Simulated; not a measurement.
## Single-point calculation of PrHg

System: PrHg (Pm-3m, 4 atoms in the cell).
Method: DFT, PBEsol, PAW with the program's default frozen-core files, scalar-relativistic, no spin polarisation.

The structure derives from an entry of the Crystallography Open Database. It belongs to a series of runs on one base structure; here: no spin polarisation, PAW files.

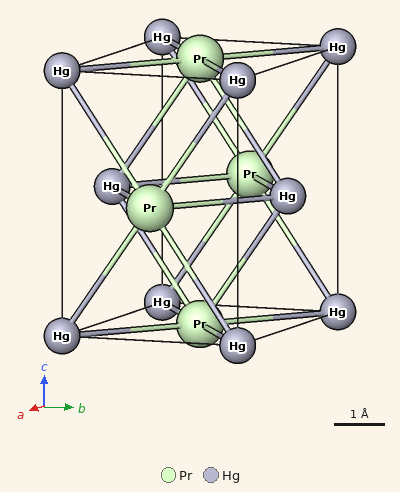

The structure (ball-and-stick view of the cell of the calculation, seen slightly off an axis). Near neighbours in the crystal (not all of them lie inside the picture): Pr has 8 Hg at 3.29 Å; Hg has 8 Pr at 3.29 Å.

Key numbers:

```csv
quantity,value
outcome,converged
space group (tolerance 0.01 Å),Pm-3m (221)
electrons treated,66
free energy,−41019.3537 eV
Fermi energy,14.285 eV
pressure,−3.28 GPa
largest force (length of the vector),under 0.001 eV/Å
hardware,"2 threads of AMD EPYC (Zen 5), 32 GiB of memory available, shared host"
wall time,1.2 s (CPU time 2.3 s)
peak memory,0.49 GiB
```

Remarks:

The f shell of Pr is treated without spin polarisation, U or localised f states, so volume, moduli and energies can differ much from those of the real material. Spin–orbit coupling is left out, which matters for Hg.

The input:
```yaml
crystal:
  lattice:
    - [0.0, 3.799, 3.799]
    - [3.799, 0.0, 0.0]
    - [0.0, 3.799, -3.799]
  atoms:
    - { symbol: Pr, position: [0.5, 0.5, 0.0] }
    - { symbol: Pr, position: [0.0, 0.5, 0.5] }
    - { symbol: Hg, position: [0.0, 0.0, 0.0] }
    - { symbol: Hg, position: [0.5, 0.0, 0.5] }
kpoints:
  mp_grid: { grid: [5, 7, 5] }
scf:
  occupations: { method: fermi_dirac, width: 0.05 }
hamiltonian:
  xc: pbesol
  pseudopotentials: { kind: paw }
output:
  forces: true
  stress: true
  eigenvalues: true
```

Command:
```bash
dft run input.yaml --threads 2 --pin off --max-ram 6144MiB --backend cpu --events-out ev --progress --plain --runs-dir out
```

Output:
```
band count auto-derived: 50 (N_el = 66.0; filled up to band 33; 40 by the electrons, moments and atoms)
Engine: dft, x86_64-unknown-linux-gnu
Pseudopotentials: kind: paw
Pseudopotential: Pr, paw, valence charge 13, recommended cutoff 420 eV (normal), Pr.paw
Pseudopotential: Hg, paw, valence charge 20, recommended cutoff 420 eV (normal), Hg.paw
Functional definition: PBEsol
  exchange = pbesol_x
  correlation = pbesol_c
Crystal: 4 atoms, lattice volume = 109.657 Å³
Basis set: ecut = 420 eV, 2101 PW (Γ), exchange–correlation on 72×54×72 points (8 copies of the dense FFT grid, shifted against one another)
Bands: 50, of which v1, the nominal top of the filled ones, is band 33 counted from 1 (32 counted from 0)
Symmetry: 32 space group operations
Space group: Pm-3m (ITA 221), of the structure as read, at distance tolerance 4.8e-5 Å
k-points: 24 of 175
Non-local potential: Pr, projectors of the file, l = 0: 3, l = 1: 2, l = 2: 2, l = 3: 3
Non-local potential: Hg, projectors of the file, l = 0: 3, l = 1: 2, l = 2: 2, l = 3: 1
PAW form: soft (Blöchl's): semilocal exchange-correlation on the pseudo side does not see the compensation charge
PAW frozen core: Pr, regenerated for the run's functional, and the local potential with it (the file was generated under x = pbe(κ = 0.804, μ = 0.2195149727645171), c = pbe(β = 0.06672455060314922))
PAW frozen core: Hg, regenerated for the run's functional, and the local potential with it (the file was generated under x = pbe(κ = 0.804, μ = 0.2195149727645171), c = pbe(β = 0.06672455060314922))
PAW one-centre angular grid: Pr, 590 points (default); XC on 64 Gauss nodes
PAW one-centre angular grid: Hg, 590 points (default); XC on 64 Gauss nodes
Initial density: superposition of atomic densities (neutral atoms: chi_scale 0, normalization atom), corrected by the library's trained network
Initial wavefunctions: pseudopotential atomic-orbital guess
Functional: x = pbesol(κ = 0.804, μ = 0.12345679012345678), c = pbesol(β = 0.046)
SCF iter   1: F=—  HF=-41019.355536 eV  |F-HF|=—  |Δ(HF+E_count)|=         —  Δρ=7.69e-3  dr2=4.80e-2  ethr=1.77e-3  ⟨swp⟩=6.0  Hψ=4285  notcnv=0
preconditioner: auto → Kerker (q_TF=auto, 2.507 Å⁻¹)  [metal: Δε(μ)=0.004 eV  Ē_g=9.408 eV  σ=0.050 eV  W_gap=0.02  n_scr=30 (ndim 8)  ℏωp=24.1 eV  f_vac=0.000  D(μ)=47.12/eV (n_scr^D=1242)]
SCF iter   2: F=—  HF=-41019.354033 eV  |F-HF|=—  |Δ(HF+E_count)|=   1.50e-3  Δρ=2.90e-3  dr2=5.59e-3  ethr=7.27e-5  ⟨swp⟩=1.9  Hψ=1442  notcnv=0
SCF iter   3: F=—  HF=-41019.354363 eV  |F-HF|=—  |Δ(HF+E_count)|=   3.30e-4  Δρ=3.11e-3  dr2=4.03e-3  ethr=8.47e-6  ⟨swp⟩=2.5  Hψ=1919  notcnv=0
SCF iter   4: F=—  HF=-41019.354286 eV  |F-HF|=—  |Δ(HF+E_count)|=   7.78e-5  Δρ=2.89e-3  dr2=3.53e-3  ethr=6.11e-6  ⟨swp⟩=1.0  Hψ=1200  notcnv=0
SCF iter   5: F=—  HF=-41019.353817 eV  |F-HF|=—  |Δ(HF+E_count)|=   4.68e-4  Δρ=1.26e-3  dr2=7.58e-4  ethr=5.35e-6  ⟨swp⟩=1.0  Hψ=1200  notcnv=0
SCF iter   6: F=—  HF=-41019.353715 eV  |F-HF|=—  |Δ(HF+E_count)|=   1.02e-4  Δρ=3.35e-4  dr2=9.93e-5  ethr=1.15e-6  ⟨swp⟩=1.0  Hψ=1200  notcnv=0
SCF iter   7: F=—  HF=-41019.353730 eV  |F-HF|=—  |Δ(HF+E_count)|=   1.52e-5  Δρ=9.90e-5  dr2=1.18e-5  ethr=1.50e-7  ⟨swp⟩=1.0  Hψ=1200  notcnv=0
SCF iter   8: F=—  HF=-41019.353729 eV  |F-HF|=—  |Δ(HF+E_count)|=   1.32e-6  Δρ=1.58e-5  dr2=3.00e-7  ethr=1.79e-8  ⟨swp⟩=1.0  Hψ=1200  notcnv=0
SCF iter   9: F=-41019.353729 eV  HF=-41019.353729 eV  |F-HF|=6.15e-8  |Δ(HF+E_count)|=   3.59e-8  Δρ=1.05e-5  dr2=8.32e-8  ethr=1.52e-10  ⟨swp⟩=4.6  Hψ=4102  notcnv=0
SCF 1 converged in 9 iterations: F = -41019.353729 eV  dr2 = 8.32e-8
  greatest PAW one-centre occupation: 1.000 electrons in one spin orbital (limit 2), on the Hg atom at site 3 (counted from 0), in its partial waves of l = 0
SCF converged after 9 iterations
Free energy (F): -41019.353729 eV
Harris-Foulkes:  -41019.353729 eV  (|F-HF|=6.15e-8)
Internal energy: -41018.972239 eV  (E = F + TS)
E sigma→0 (E₀):  -41019.162984 eV
Entropy (-TS):   -0.381490 eV (-95.373 meV/atom)
Fermi energy:    14.285247 eV
--- Per-component energies (eV) ---
  E_band       = -815.788407
  E_kinetic    = 1893.122165
  E_local      = -6729.170035  (includes V_loc(G=0)·N_el)
  E_nonlocal   = 278.603038
  E_hartree    = 2822.351927
  E_xc         = -882.215455
  E_vxc        = -1013.342299  (∫ρ·V_xc dr)
  E_paw        = -30703.030404  (= ΣΔE_a)
  E_vpaw       = -889.695277  (= ΣTr[D̂ρ^β])
  E_aug_tail   = 0.001637  (compensation charges beyond the density's cutoff)
  E_ewald      = -7699.883387
  E_core_change = 1.248275  (= ΣΔE_core)
  E_smearing   = -0.381490  (= −TS)
  E_closure    = -0.000000  (closes the sum)
  Σ components = -41019.353729   (vs F -41019.353729, Δ=0.00e0)
--- Forces (eV/Å), atoms counted from 1 ---
  atom   1  Pr     0.00000000     0.00000000     0.00000000
  atom   2  Pr     0.00000000    -0.00000000    -0.00000000
  atom   3  Hg    -0.00000000    -0.00000000    -0.00000000
  atom   4  Hg     0.00000000     0.00000000     0.00000000
  max |Σ_I F_I| component: 4.81e-30 eV/Å
--- Stress (GPa, compression-positive) ---
       -3.331168      -0.000000      -0.000000
       -0.000000      -3.255734       0.000000
        0.000000       0.000000      -3.255734
  P = ⅓ Tr σ = -3.2809 GPa (-32.809 kbar)
--- Band table (eV; the first three rows and the last of 24) ---
  k-point 0: bands = ["-101.0962", "-101.0962", "-49.4528", "-49.4528", "-49.4518", "-49.4516", "-49.4513", "-49.4513", "-21.8142", "-21.7415", "-4.0958", "-4.0958", "-3.6392", "-3.6382", "-3.6382", "-3.5371", "6.7032", "6.7037", "6.7428", "6.8078", "6.9596", "6.9596", "7.0263", "7.1819", "7.1819", "7.1822", "7.5390", "9.5870", "13.9574", "13.9574", "14.3404", "14.3604", "14.3606", "14.3606", "14.3819", "14.3819", "14.3856", "14.3858", "14.3858", "14.4056", "14.4062", "14.5079", "14.5745", "14.5864", "14.9474", "15.2027", "15.2027", "17.3737", "17.3737", "18.6587"]
  k-point 1: bands = ["-101.0962", "-101.0962", "-49.4527", "-49.4527", "-49.4517", "-49.4516", "-49.4515", "-49.4515", "-21.8070", "-21.7482", "-4.0699", "-4.0548", "-3.7020", "-3.6848", "-3.6320", "-3.5495", "6.7435", "6.7841", "6.7977", "6.8445", "6.9807", "7.0182", "7.1409", "7.1606", "7.1993", "7.3630", "7.4582", "9.5313", "13.5289", "14.0324", "14.2965", "14.3378", "14.3561", "14.3574", "14.3762", "14.3789", "14.3833", "14.3923", "14.4033", "14.4050", "14.4793", "14.5145", "14.5562", "14.5760", "14.5810", "15.1239", "15.6211", "16.9772", "17.0718", "17.4647"]
  k-point 2: bands = ["-101.0962", "-101.0962", "-49.4523", "-49.4523", "-49.4518", "-49.4518", "-49.4517", "-49.4516", "-21.7884", "-21.7659", "-3.9857", "-3.9449", "-3.8466", "-3.8037", "-3.6106", "-3.5791", "6.8244", "6.8572", "6.9491", "6.9927", "7.0361", "7.0655", "7.1048", "7.1367", "7.2066", "7.2492", "8.1895", "9.1002", "13.2511", "13.8743", "14.1917", "14.3047", "14.3374", "14.3406", "14.3736", "14.3812", "14.3954", "14.4051", "14.4501", "14.4518", "14.5026", "14.5085", "14.5358", "14.5640", "14.6600", "14.9119", "15.5901", "15.7490", "16.4834", "16.6080"]
  k-point 23: bands = ["-101.0962", "-101.0962", "-49.4532", "-49.4532", "-49.4528", "-49.4527", "-49.4513", "-49.4511", "-21.7465", "-21.7399", "-4.0973", "-4.0864", "-4.0692", "-4.0558", "-3.5913", "-3.5455", "6.7865", "6.7911", "6.8359", "6.8858", "6.9766", "6.9801", "6.9804", "7.0043", "7.4771", "7.5185", "9.5523", "9.6414", "13.6062", "13.6937", "13.8472", "14.0183", "14.3260", "14.3535", "14.3603", "14.3730", "14.3794", "14.3804", "14.4982", "14.5606", "14.5661", "14.5827", "14.5995", "14.7754", "14.9325", "15.1515", "15.4645", "15.5830", "17.0495", "17.4494"]
```
